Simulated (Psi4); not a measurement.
# PBE0/aug-cc-pVDZ run of C2H3FO (SMILES CC(=O)F)

What is the vertical singlet–triplet gap of C2H3FO at PBE0/aug-cc-pVDZ? 

The calculation is run with Psi4 1.11.

1 further run of the same task is left out (set aside as unsound or not needed).

**Experimental background.**

From NIST CCCBDB, for the gas: dipole moment 2.96 D.

The results are compared with them further down.

### Step 1. The molecule

C2H3FO: 7 atoms, total charge 0, spin state singlet. SMILES: `CC(=O)F`. The shape is that of a PBE0-D4/def2-TZVP optimisation.

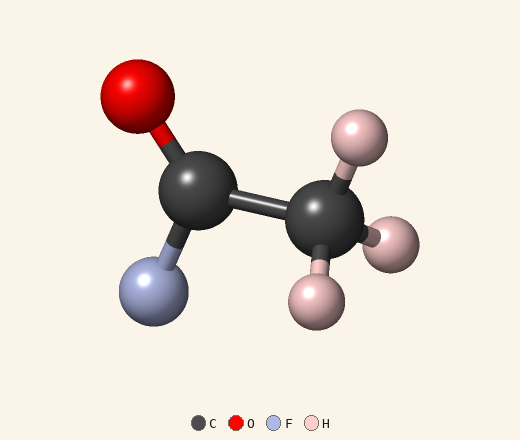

The structure, seen from a chosen angle (carbon dark grey, oxygen red, fluorine light blue, hydrogen pink).

### Step 2. Energy and forces at PBE0/aug-cc-pVDZ

Contents of run_ase.py:

```python
import numpy as np
from ase.calculators.psi4 import Psi4
from ase import Atoms

mol = Atoms(['C', 'C', 'O', 'F', 'H', 'H', 'H'], positions=[
    [0.485310, 0.015050, 0.443640],
    [-0.694890, -0.034350, -0.460580],
    [-1.835410, -0.165690, -0.191770],
    [-0.310690, 0.097630, -1.749400],
    [0.165320, -0.091900, 1.476660],
    [1.180650, -0.783140, 0.176830],
    [1.009710, 0.962410, 0.304610],
])
calc = Psi4(atoms=mol, method='pbe0', basis='aug-cc-pVDZ', memory='1600MB', num_threads=1, charge=0, multiplicity=1, label='calc')
calc.psi4.set_options({'puream': True, 'e_convergence': 1e-09, 'd_convergence': 1e-08, 'scf_type': 'pk', 'dft_radial_points': 99, 'dft_spherical_points': 590})
mol.calc = calc

forces = mol.get_forces()
print(f'energy: {mol.get_potential_energy():.6f} eV')
print('forces / eV A^-1')
print(np.round(forces, 5))
```

Launch:

```sh
$ python run_ase.py
```

calc.dat:

```text
[...]
  Running in c1 symmetry.
[...]
  Nuclear repulsion =  119.233300920272825
[...]
  Multiplicity = 1
[...]
  Nalpha       = 16
  Nbeta        = 16
[...]
    Number of basis functions: 119
[...]
   @RKS iter   1:  -252.61300166434660   -3.03865e-01   6.32144e-03 ADIIS/DIIS
[...]
   @RKS iter  11:  -252.86455632502984   -1.41540e-11   9.28975e-09 DIIS
[...]
    Orbital Energies [Eh]
    ---------------------
    Doubly Occupied:
       1A    -24.822443     2A    -19.247693     3A    -10.408111
       4A    -10.267894     5A     -1.290772     6A     -1.118493
       7A     -0.807801     8A     -0.641743     9A     -0.543391
      10A     -0.534379    11A     -0.522966    12A     -0.454551
      13A     -0.448303    14A     -0.419205    15A     -0.395923
      16A     -0.331623
[...]
  @RKS Final Energy:  -252.86455632502984
   => Energetics <=
    Nuclear Repulsion Energy =            119.2333009202728249
    One-Electron Energy =                -583.0537329751136895
    Two-Electron Energy =                 234.2697360185319724
    DFT Exchange-Correlation Energy =     -23.3138602887209352
    Empirical Dispersion Energy =           0.0000000000000000
    VV10 Nonlocal Energy =                  0.0000000000000000
    Total Energy =                       -252.8645563250298380
[...]
 Multipole Moments:
 ------------------------------------------------------------------------------------
     Multipole            Electronic (a.u.)      Nuclear  (a.u.)        Total (a.u.)
 ------------------------------------------------------------------------------------
 L = 1.  Multiply by 2.5417464519 to convert [e a0] to [Debye]
 Dipole X            :         -2.5176352            3.5622939            1.0446587
 Dipole Y            :          0.0455245            0.0173810            0.0629055
 Dipole Z            :         -3.9904652            4.5284685            0.5380033
 Magnitude           :                                                    1.1767398
[...]
  -Total Gradient:
     Atom            X                  Y                   Z
    ------   -----------------  -----------------  -----------------
       1        0.001396261855     0.000043072075     0.001238706414
       2       -0.010580906258    -0.000683018929    -0.004929417874
       3        0.014304652574     0.001624384959    -0.003020915426
       4       -0.002253135385    -0.000882549042     0.009069134153
       5        0.001561513484     0.000449991746    -0.004049271172
       6       -0.002539674917     0.003009406685     0.001082449009
       7       -0.001890756305    -0.003560956746     0.000602164669
[...]
```

On the terminal:

```text
energy: -6880.795054 eV
forces / eV A^-1
[[-0.0718  -0.00221 -0.0637 ]
 [ 0.54409  0.03512  0.25348]
 [-0.73557 -0.08353  0.15534]
 [ 0.11586  0.04538 -0.46635]
 [-0.0803  -0.02314  0.20822]
 [ 0.1306  -0.15475 -0.05566]
 [ 0.09723  0.18311 -0.03096]]
```

Wall time 59 s (1 thread of AMD EPYC 7R43 (Zen 3), shared host); peak memory 0.76 GiB.

### Step 3. The triplet at the same level

Contents of calc.py:

```python
import psi4

psi4.set_memory(1600000000)
psi4.set_num_threads(1)
psi4.core.set_output_file('run.log', False)

m = psi4.geometry("""
0 3
C      0.485310     0.015050     0.443640
C     -0.694890    -0.034350    -0.460580
O     -1.835410    -0.165690    -0.191770
F     -0.310690     0.097630    -1.749400
H      0.165320    -0.091900     1.476660
H      1.180650    -0.783140     0.176830
H      1.009710     0.962410     0.304610
symmetry c1
""")

psi4.set_options({
    'basis': 'aug-cc-pVDZ',
    'reference': 'uks',
    'puream': True,
    'e_convergence': 1e-09,
    'd_convergence': 1e-08,
    'scf_type': 'pk',
    'dft_radial_points': 99,
    'dft_spherical_points': 590,
    'maxiter': 100,
})

e_tot, wfn = psi4.gradient('pbe0', molecule=m, return_wfn=True)
print('gradient / Eh bohr^-1')
print(e_tot.np.round(6))
print(f'energy = {wfn.energy():.10f} Eh')
```

Launch:

```sh
$ python calc.py
```

run.log (excerpt; [...] marks lines left out):

```text
[...]
  Running in c1 symmetry.
[...]
  Nuclear repulsion =  119.233300920272825
[...]
  Multiplicity = 3
[...]
  Nalpha       = 17
  Nbeta        = 15
[...]
    Number of basis functions: 119
[...]
   @UKS iter   1:  -252.43224447189934   -1.23108e-01   5.54990e-03 ADIIS/DIIS
[...]
   @UKS iter  14:  -252.66441899544725   -4.88853e-12   7.13853e-09 DIIS
[...]
   @S^2 Observed:                2.006874649E+00
[...]
  @UKS Final Energy:  -252.66441899544725
   => Energetics <=
    Nuclear Repulsion Energy =            119.2333009202728249
    One-Electron Energy =                -582.7440937077437866
    Two-Electron Energy =                 234.1833488757338557
    DFT Exchange-Correlation Energy =     -23.3369750837101400
    Empirical Dispersion Energy =           0.0000000000000000
    VV10 Nonlocal Energy =                  0.0000000000000000
    Total Energy =                       -252.6644189954472495
[...]
 Multipole Moments:
 ------------------------------------------------------------------------------------
     Multipole            Electronic (a.u.)      Nuclear  (a.u.)        Total (a.u.)
 ------------------------------------------------------------------------------------
 L = 1.  Multiply by 2.5417464519 to convert [e a0] to [Debye]
 Dipole X            :         -3.1814869            3.5622939            0.3808070
 Dipole Y            :         -0.0190100            0.0173810           -0.0016290
 Dipole Z            :         -3.9966996            4.5284685            0.5317689
 Magnitude           :                                                    0.6540602
[...]
  -Total Gradient:
     Atom            X                  Y                   Z
    ------   -----------------  -----------------  -----------------
       1        0.015096453842     0.001792031311    -0.004384305758
       2       -0.226921491322    -0.024912767779     0.036948681113
       3        0.211952973995     0.024230386050    -0.047583182411
       4        0.010099738518    -0.000849042142     0.025076059120
       5       -0.002252246433     0.000325654601    -0.007453340671
       6       -0.004917236383     0.009173453975    -0.000611844367
       7       -0.003059838798    -0.009759410543    -0.001998335565
[...]
```

On the terminal:

```text
gradient / Eh bohr^-1
[[ 0.015096  0.001792 -0.004384]
 [-0.226921 -0.024913  0.036949]
 [ 0.211953  0.02423  -0.047583]
 [ 0.0101   -0.000849  0.025076]
 [-0.002252  0.000326 -0.007453]
 [-0.004917  0.009173 -0.000612]
 [-0.00306  -0.009759 -0.001998]]
energy = -252.6644189954 Eh
```

Wall time 92 s (1 thread of AMD EPYC 7R43 (Zen 3), shared host); peak memory 0.74 GiB.

### Step 4. What came out

Level: PBE0/aug-cc-pVDZ.

```
                                        quantity          value
                           singlet: total energy  -252.86456 Eh
                          singlet: dipole moment         2.99 D
                            singlet: HOMO energy       -9.02 eV
                            singlet: LUMO energy       -0.49 eV
                          singlet: HOMO–LUMO gap        8.54 eV
               singlet: largest force on an atom     0.756 eV/Å
                           triplet: total energy  -252.66442 Eh
                          triplet: dipole moment         1.66 D
     triplet: HOMO energy (highest over α and β)       -3.52 eV
                                   triplet: ⟨S²⟩          2.007
               triplet: largest force on an atom    11.892 eV/Å
vertical energy of the triplet above the singlet       5.446 eV
```

In words: At this shape the triplet lies 5.45 eV (126 kcal/mol) above the singlet. The largest force (singlet) is 0.76 eV/Å: the shape isn't a stationary point for this species at this level. At PBE0/aug-cc-pVDZ: The measured dipole moment is 2.96 D (NIST CCCBDB); the computed value is 0.03 D (1.0 %) too high.
